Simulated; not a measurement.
**Single-point calculation of CuTe**

The run: single-point calculation of CuTe (Pmmn, 4 atoms in the cell). Method and program: DFT, r2SCAN, plane waves, PAW, no spin polarisation.

The structure derives from an entry of the Crystallography Open Database. The geometry comes from this level: r2scan-rvv10. Figures and captions count atoms from 1; the log counts them from 0 in places.

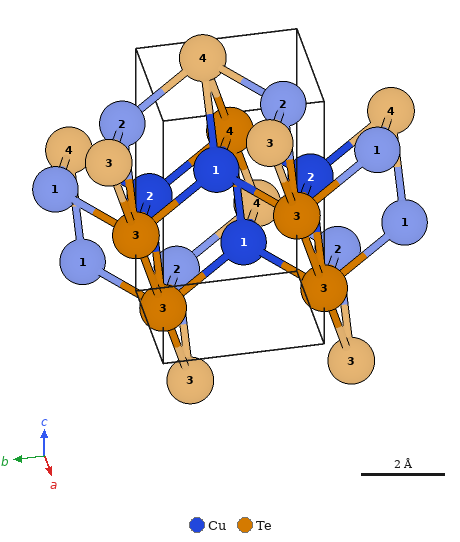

The structure as given in the input (ball-and-stick view of the cell of the calculation, seen at an oblique angle; neighbours outside the cell are drawn fainter; atoms are numbered from 1 in the order of the input). An atom can appear more than once, as a periodic image.

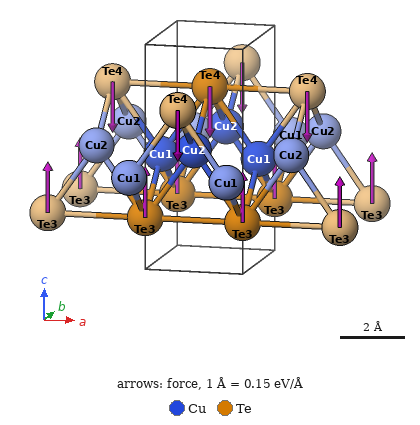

Forces on the atoms as pink arrows (ball-and-stick view of the cell of the calculation, seen slightly off an axis; neighbours outside the cell are drawn fainter; atoms are numbered from 1 in the order of the input); the smallest are left out. The largest act on Te3, Te4 (0.25 eV/Å). The geometry is not a stationary point of this energy.

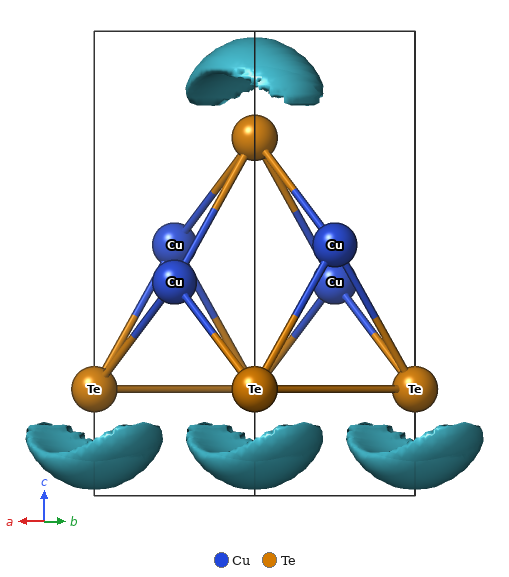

Isosurface of the electron localisation function at 0.7 (cyan), seen along [110]. Only the valence region is drawn (cores and ρ < 0.01 e/Å³ removed). Sticks mark near contacts. The outline is the cell set on symmetry axes. Profiles from the grid: Cu–Te (2.59 Å): the ELF is about 0.55 at the midpoint. Te–Te (3.15 Å): the ELF is about 0.40 at the midpoint. The fields are those of the smooth PAW valence density.

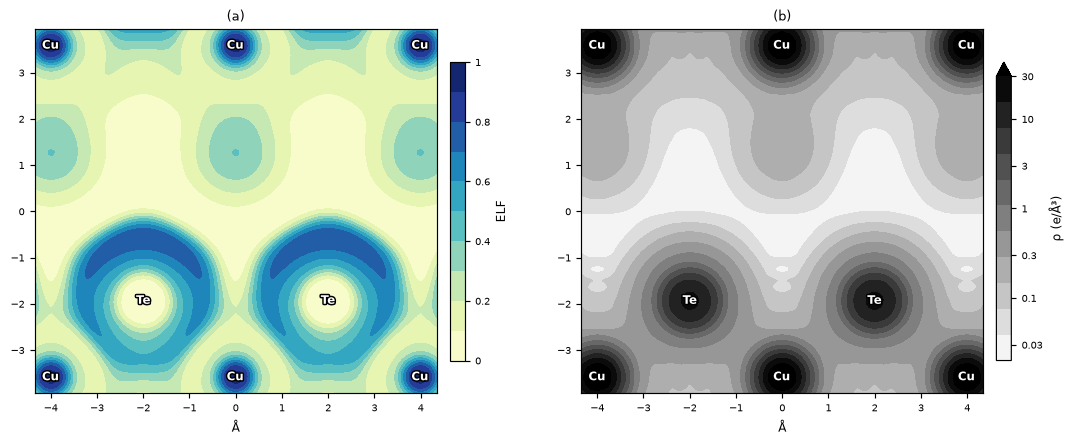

(a) electron localisation function; (b) valence pseudo-density on the (100) plane of the conventional cell. The section cuts through Cu and Te sites. Cu–Te (2.59 Å): ρ at the midpoint is about 0.42 e/Å³; the ELF is about 0.55 at the midpoint. Away from the nuclei the density in this plane falls to 0.02 e/Å³ at its lowest. The strong features right at Cu lie inside the PAW spheres (semicore, d or f shells) and say nothing about bonding.

The input that produced these results follows, with the program's output.

## Input file
```yaml
crystal:
  lattice:
    - [3.1484250594, 0.0, 0.0]
    - [0.0, 3.9940389133, 0.0]
    - [0.0, 0.0, 7.1697918277]
  atoms:
    - { symbol: Cu, position: [0.0, 0.5, 0.4599832837] }
    - { symbol: Cu, position: [0.5, 0.0, 0.5400167163] }
    - { symbol: Te, position: [0.0, 0.0, 0.2295536635] }
    - { symbol: Te, position: [0.5, 0.5, 0.7704463365] }
kpoints:
  mp_grid: { grid: [6, 4, 4] }
hamiltonian:
  xc: r2scan
scf:
  occupations: { method: fermi_dirac, width: 0.02 }
  n_extra_bands: 5
output:
  forces: true
  stress: true
  eigenvalues: true
  write_density: true
  write_potential: true
  elf: true
  volumetric_format: npy
```

Launch command:
```bash
dft run input.yaml --threads 4 --pin off --max-ram 3686MiB --backend cpu --events-out ev --progress --plain --runs-dir out
```

## Output
```
scf.n_extra_bands = 5 over 35 filled bands (N_el = 70.0): the run solves 40 bands
Engine: dft, aarch64-unknown-linux-gnu
Pseudopotentials: kind: paw
Pseudopotential: Cu, paw, valence charge 19, recommended cutoff 500 eV (meta_gga), Cu.paw
Pseudopotential: Te, paw, valence charge 16, recommended cutoff 500 eV (meta_gga), Te.paw
Functional definition: r2SCAN
  parameter k0 = 0.174
  parameter k1 = 0.065
  parameter a1 = 4.9479
  exchange = r2scan_x(k0 = k0, k1 = k1, a1 = a1)
  correlation = r2scan_c
Crystal: 4 atoms, lattice volume = 90.160 Å³
Basis set: ecut = 500 eV, 2295 PW (Γ), exchange–correlation on 96×120×216 points (64 copies of the dense FFT grid, shifted against one another)
Bands: 40, of which v1, the nominal top of the filled ones, is band 35 counted from 1 (34 counted from 0)
Symmetry: 8 space group operations
Space group: Pmmn (ITA 59), of the structure as read, at distance tolerance 4.5e-5 Å
k-points: 36 of 96
Non-local potential: Cu, projectors of the file, l = 0: 3, l = 1: 2, l = 2: 3, l = 3: 1
Non-local potential: Te, projectors of the file, l = 0: 2, l = 1: 2, l = 2: 2, l = 3: 2
PAW form: soft (Blöchl's): semilocal exchange-correlation on the pseudo side does not see the compensation charge
PAW frozen core: Cu, regenerated for the run's functional (the file was generated under x = pbe(κ = 0.804, μ = 0.2195149727645171), c = pbe(β = 0.06672455060314922))
PAW frozen core: Te, regenerated for the run's functional (the file was generated under x = pbe(κ = 0.804, μ = 0.2195149727645171), c = pbe(β = 0.06672455060314922))
PAW one-centre angular grid: Cu, 590 points (default); XC on 160 Gauss nodes
PAW one-centre angular grid: Te, 590 points (default); XC on 160 Gauss nodes
Initial density: superposition of atomic densities (neutral atoms: chi_scale 0, normalization atom), corrected by the library's trained network
Initial wavefunctions: pseudopotential atomic-orbital guess
Functional: x = r2scan, c = r2scan; τ floored in thin density (d = 2e-4 eV/Å³)
SCF iter   1: F=—  HF=-27252.351629 eV  |F-HF|=—  |Δ(HF+E_count)|=         —  Δρ=2.34e-2  dr2=2.98e-1  dr2_τ=3.78e-3  ethr=1.77e-3  ⟨swp⟩=7.1  Hψ=5800  notcnv=0
preconditioner: auto → LDOS  [insulator: Δε(μ)=0.140 eV  Ē_g=8.137 eV  σ=0.020 eV  W_gap=0.62  n_scr=24 (ndim 8)  ℏωp=22.8 eV  f_vac=0.100  D(μ)=2.00/eV (n_scr^D=12)  ε∞_Penn≈8.9  β→1.0]
SCF iter   2: F=—  HF=-27252.431859 eV  |F-HF|=—  |Δ(HF+E_count)|=   8.02e-2  Δρ=2.46e-2  dr2=3.36e-1  dr2_τ=2.38e-3  ethr=4.25e-4  ⟨swp⟩=2.9  Hψ=3239  notcnv=0  defer=19
SCF iter   3: F=—  HF=-27252.325916 eV  |F-HF|=—  |Δ(HF+E_count)|=   1.06e-1  Δρ=4.08e-3  dr2=1.32e-2  dr2_τ=7.15e-4  ethr=4.25e-4  ⟨swp⟩=2.2  Hψ=2098  notcnv=0  defer=19
SCF iter   4: F=—  HF=-27252.323469 eV  |F-HF|=—  |Δ(HF+E_count)|=   2.45e-3  Δρ=7.36e-4  dr2=1.79e-3  dr2_τ=2.33e-5  ethr=1.89e-5  ⟨swp⟩=2.2  Hψ=2995  notcnv=0  defer=18
SCF iter   5: F=—  HF=-27252.323239 eV  |F-HF|=—  |Δ(HF+E_count)|=   2.30e-4  Δρ=6.01e-4  dr2=2.09e-4  dr2_τ=2.68e-6  ethr=2.56e-6  ⟨swp⟩=2.7  Hψ=2461  notcnv=0  defer=18
SCF iter   6: F=—  HF=-27252.323244 eV  |F-HF|=—  |Δ(HF+E_count)|=   5.44e-6  Δρ=1.11e-4  dr2=8.66e-6  dr2_τ=1.56e-7  ethr=2.98e-7  ⟨swp⟩=2.0  Hψ=2026  notcnv=0  defer=18
SCF iter   7: F=—  HF=-27252.323242 eV  |F-HF|=—  |Δ(HF+E_count)|=   2.23e-6  Δρ=4.41e-5  dr2=1.14e-6  dr2_τ=1.27e-8  ethr=1.24e-8  ⟨swp⟩=2.0  Hψ=2278  notcnv=0  defer=18
SCF iter   8: F=-27252.323242 eV  HF=-27252.323242 eV  |F-HF|=7.45e-9  |Δ(HF+E_count)|=   2.20e-7  Δρ=4.90e-6  dr2=3.53e-8  dr2_τ=2.79e-10  ethr=1.43e-10  ⟨swp⟩=9.1  Hψ=10467  notcnv=0
SCF 1 converged in 8 iterations: F = -27252.323242 eV  dr2 = 3.53e-8
  greatest PAW one-centre occupation: 1.000 electrons in one spin orbital (limit 2), on the Cu atom at site 1 (counted from 0), in its partial waves of l = 0
SCF converged after 8 iterations
Free energy (F): -27252.323242 eV
Harris-Foulkes:  -27252.323242 eV  (|F-HF|=7.45e-9)
Internal energy: -27252.321422 eV  (E = F + TS)
E sigma→0 (E₀):  -27252.322332 eV
Entropy (-TS):   -0.001820 eV (-0.455 meV/atom)
Fermi energy:    11.021419 eV
--- Per-component energies (eV) ---
  E_band       = -1474.752262
  E_kinetic    = 961.068521
  E_local      = -16028.220338  (includes V_loc(G=0)·N_el)
  E_nonlocal   = 180.926687
  E_hartree    = 7816.923689
  E_xc         = -396.723241
  E_vxc        = -470.733662  (∫ρ·V_xc dr)
  E_paw        = -12738.875672  (= ΣΔE_a)
  E_vpaw       = -1782.959204  (= ΣTr[D̂ρ^β])
  E_aug_tail   = 0.000212  (compensation charges beyond the density's cutoff)
  E_vtau       = 31.317577  (kinetic-family band-sum trace: ∫τ·v_τ [+ j·A + Jᵃ·Aᵃ] dr)
  E_ewald      = -7047.388775
  E_core_change = -0.032505  (= ΣΔE_core)
  E_smearing   = -0.001820  (= −TS)
  E_closure    = 0.000000  (closes the sum)
  Σ components = -27252.323242   (vs F -27252.323242, Δ=0.00e0)
--- Forces (eV/Å), atoms counted from 1 ---
  atom   1  Cu     0.00000000    -0.00000000     0.01653169
  atom   2  Cu    -0.00000000     0.00000000    -0.01653169
  atom   3  Te    -0.00000000     0.00000000     0.24705617
  atom   4  Te     0.00000000    -0.00000000    -0.24705617
  max |Σ_I F_I| component: 0.00e0 eV/Å
--- Stress (GPa, compression-positive) ---
        4.253280       0.000000      -0.000000
        0.000000       0.044880       0.000000
       -0.000000       0.000000      -0.875257
  P = ⅓ Tr σ = 1.1410 GPa (11.410 kbar)
--- Band table (eV; the first three rows and the last of 36) ---
  k-point 0: bands = ["-105.5781", "-105.5711", "-61.4566", "-61.4544", "-61.4510", "-61.4059", "-61.3673", "-61.3387", "-27.2509", "-27.2509", "-27.1684", "-27.1675", "-27.1500", "-27.1497", "-27.0759", "-27.0740", "-27.0673", "-27.0670", "-2.8388", "-1.8739", "3.9701", "6.3498", "6.5146", "7.3034", "7.6286", "7.6346", "7.6353", "7.7502", "8.2367", "8.4825", "8.6542", "9.0260", "9.6671", "11.1140", "12.7901", "12.9272", "13.9615", "14.2206", "15.0857", "16.0942"]
  k-point 1: bands = ["-105.5781", "-105.5711", "-61.4566", "-61.4544", "-61.4510", "-61.4059", "-61.3673", "-61.3387", "-27.2509", "-27.2509", "-27.1684", "-27.1675", "-27.1500", "-27.1497", "-27.0758", "-27.0741", "-27.0673", "-27.0671", "-2.7411", "-2.0267", "4.3264", "6.1345", "6.4799", "7.3034", "7.4504", "7.6906", "7.7478", "7.8345", "8.2368", "8.4822", "8.7210", "9.0260", "9.1002", "10.8527", "12.8976", "13.6669", "14.0523", "14.1138", "15.5514", "15.7470"]
  k-point 2: bands = ["-105.5781", "-105.5711", "-61.4566", "-61.4544", "-61.4510", "-61.4059", "-61.3673", "-61.3387", "-27.2509", "-27.2509", "-27.1684", "-27.1676", "-27.1499", "-27.1498", "-27.0758", "-27.0741", "-27.0672", "-27.0672", "-2.5754", "-2.2451", "4.8976", "5.6817", "6.4484", "7.3034", "7.3657", "7.7453", "7.7468", "7.9748", "8.2368", "8.4825", "8.6372", "8.8074", "9.0260", "10.5970", "13.0427", "13.8492", "14.0381", "14.4347", "15.8127", "16.0841"]
  k-point 35: bands = ["-105.5744", "-105.5744", "-61.4524", "-61.4524", "-61.4377", "-61.4377", "-61.3503", "-61.3503", "-27.1910", "-27.1910", "-27.1729", "-27.1729", "-27.1684", "-27.1684", "-27.0741", "-27.0741", "-27.0613", "-27.0613", "0.2792", "0.2792", "4.9343", "4.9343", "6.7183", "6.7183", "7.2288", "7.2288", "7.5167", "7.5167", "7.9517", "7.9517", "8.5697", "8.5697", "8.8854", "8.8854", "9.3384", "9.3384", "14.5919", "14.5919", "14.8130", "14.8130"]
```

## File rho_z.tsv
```
# z_ang	rho[e/angstrom^3]
# format = dft-planar-average/11
# lattice	3.148425059	0.000000000	0.000000000
# lattice	0.000000000	3.994038913	0.000000000
# lattice	0.000000000	0.000000000	7.169791828
# sites	4
# site	29	0.000000000	1.997019457	3.297984388
# site	29	1.574212530	0.000000000	3.871807439
# site	52	0.000000000	0.000000000	1.645851981
# site	52	1.574212530	1.997019457	5.523939847
0.000000	4.944048e-2
0.132774	5.269250e-2
0.265548	6.252873e-2
0.398322	7.975191e-2
0.531096	1.051262e-1
0.663870	1.396750e-1
0.796644	1.843304e-1
0.929417	2.538309e-1
1.062191	3.805239e-1
1.194965	5.812940e-1
1.327739	8.287718e-1
1.460513	1.056554e0
1.593287	1.189198e0
1.726061	1.179305e0
1.858835	1.032220e0
1.991609	8.041602e-1
2.124383	5.739963e-1
2.257157	4.066573e-1
2.389931	3.243763e-1
2.522705	3.154636e-1
2.655478	3.739552e-1
2.788252	5.389604e-1
2.921026	8.933023e-1
3.053800	1.479481e0
3.186574	2.124885e0
3.319348	2.459451e0
3.452122	2.383474e0
3.584896	2.268264e0
3.717670	2.383474e0
3.850444	2.459451e0
3.983218	2.124885e0
4.115992	1.479481e0
4.248766	8.933023e-1
4.381539	5.389604e-1
4.514313	3.739552e-1
4.647087	3.154636e-1
4.779861	3.243763e-1
4.912635	4.066573e-1
5.045409	5.739963e-1
5.178183	8.041602e-1
5.310957	1.032220e0
5.443731	1.179305e0
5.576505	1.189198e0
5.709279	1.056554e0
5.842053	8.287718e-1
5.974827	5.812940e-1
6.107600	3.805239e-1
6.240374	2.538309e-1
6.373148	1.843304e-1
6.505922	1.396750e-1
6.638696	1.051262e-1
6.771470	7.975191e-2
6.904244	6.252873e-2
7.037018	5.269250e-2
```

## File v_z.tsv
```
# z_ang	v_es[eV]	v_tot[eV]
# format = dft-planar-average/11
# xc	r2scan
# density_cutoff_ev	2000
# datasets	Cu=:simpson_from_first_knot:soft:shift=0	Te=:simpson_from_first_knot:soft:shift=0
# lattice	3.148425059	0.000000000	0.000000000
# lattice	0.000000000	3.994038913	0.000000000
# lattice	0.000000000	0.000000000	7.169791828
# sites	4
# site	29	0.000000000	1.997019457	3.297984388
# site	29	1.574212530	0.000000000	3.871807439
# site	52	0.000000000	0.000000000	1.645851981
# site	52	1.574212530	1.997019457	5.523939847
0.000000	1.440197e1	8.846248e0
0.132774	1.432186e1	8.630771e0
0.265548	1.407250e1	7.916025e0
0.398322	1.362189e1	6.913511e0
0.531096	1.287959e1	5.552212e0
0.663870	1.166694e1	3.651054e0
0.796644	1.018932e1	1.479355e0
0.929417	9.020188e0	-4.013679e-1
1.062191	8.577730e0	-1.496523e0
1.194965	8.937300e0	-1.754678e0
1.327739	9.867466e0	-1.273810e0
1.460513	1.091013e1	-5.531844e-1
1.593287	1.153044e1	-1.421825e-1
1.726061	1.137317e1	-3.898303e-1
1.858835	1.046306e1	-1.281838e0
1.991609	9.180769e0	-2.468304e0
2.124383	8.029532e0	-3.432902e0
2.257157	7.390379e0	-3.833454e0
2.389931	7.314847e0	-3.771772e0
2.522705	7.410210e0	-3.604833e0
2.655478	7.136927e0	-3.925432e0
2.788252	6.176527e0	-5.171124e0
2.921026	4.748101e0	-7.013721e0
3.053800	3.110542e0	-9.150637e0
3.186574	1.311348e0	-1.144083e1
3.319348	-4.214978e-1	-1.354769e1
3.452122	-1.702944e0	-1.509668e1
3.584896	-2.173153e0	-1.566459e1
3.717670	-1.702944e0	-1.509668e1
3.850444	-4.214978e-1	-1.354769e1
3.983218	1.311348e0	-1.144083e1
4.115992	3.110542e0	-9.150637e0
4.248766	4.748101e0	-7.013721e0
4.381539	6.176527e0	-5.171124e0
4.514313	7.136927e0	-3.925432e0
4.647087	7.410210e0	-3.604833e0
4.779861	7.314847e0	-3.771772e0
4.912635	7.390379e0	-3.833454e0
5.045409	8.029532e0	-3.432902e0
5.178183	9.180769e0	-2.468304e0
5.310957	1.046306e1	-1.281838e0
5.443731	1.137317e1	-3.898303e-1
5.576505	1.153044e1	-1.421825e-1
5.709279	1.091013e1	-5.531844e-1
5.842053	9.867466e0	-1.273810e0
5.974827	8.937300e0	-1.754678e0
6.107600	8.577730e0	-1.496523e0
6.240374	9.020188e0	-4.013679e-1
6.373148	1.018932e1	1.479355e0
6.505922	1.166694e1	3.651054e0
6.638696	1.287959e1	5.552212e0
6.771470	1.362189e1	6.913511e0
6.904244	1.407250e1	7.916025e0
7.037018	1.432186e1	8.630771e0
```

## Key numbers

```tsv
quantity	value
outcome	converged
space group (tolerance 0.01 Å)	Pmmn (59)
electrons treated	70
free energy	−27252.3232 eV
Fermi energy	11.021 eV
band gap	none (metallic)
pressure	1.14 GPa
largest force (length of the vector)	0.247 eV/Å
hardware	4 threads of Arm Neoverse V1, 112 GiB of memory available, shared host
wall time	7.3 s (CPU time 28 s)
peak memory	0.62 GiB
```
